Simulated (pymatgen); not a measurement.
# One pattern, four candidates

The powder pattern below belongs to one of these crystals of the zinc blende type: InAs (a = 6.06 Å), GaP (a = 5.45 Å), CdTe (a = 6.48 Å) or ZnSe (a = 5.67 Å). It was simulated for Mo Kα radiation (0.7107 Å). Which one?

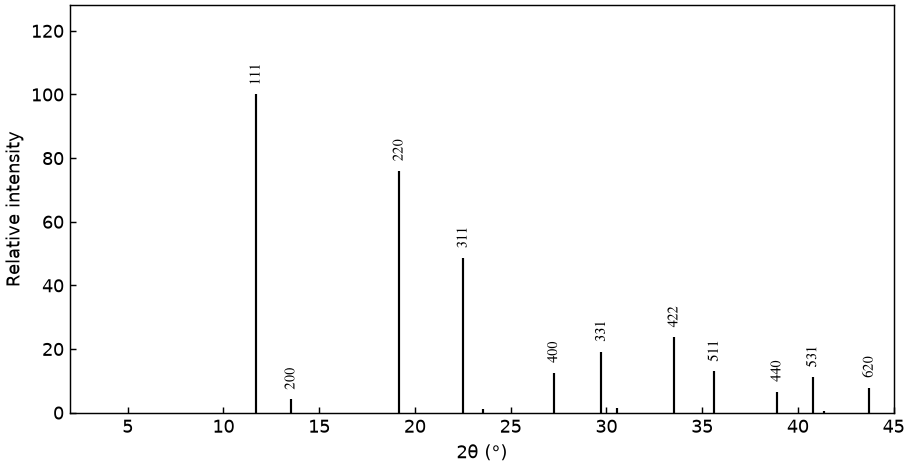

**Answer.** (311) stands at 2θ = 22.52°, so d = 0.7107 / (2 sin 11.260°) = 1.820 Å and a = d√11 = 6.04 Å. That is InAs.

Run time: 1.9 s on 1 thread of Arm Neoverse N1, shared host (pymatgen, X-ray powder pattern, InAs).
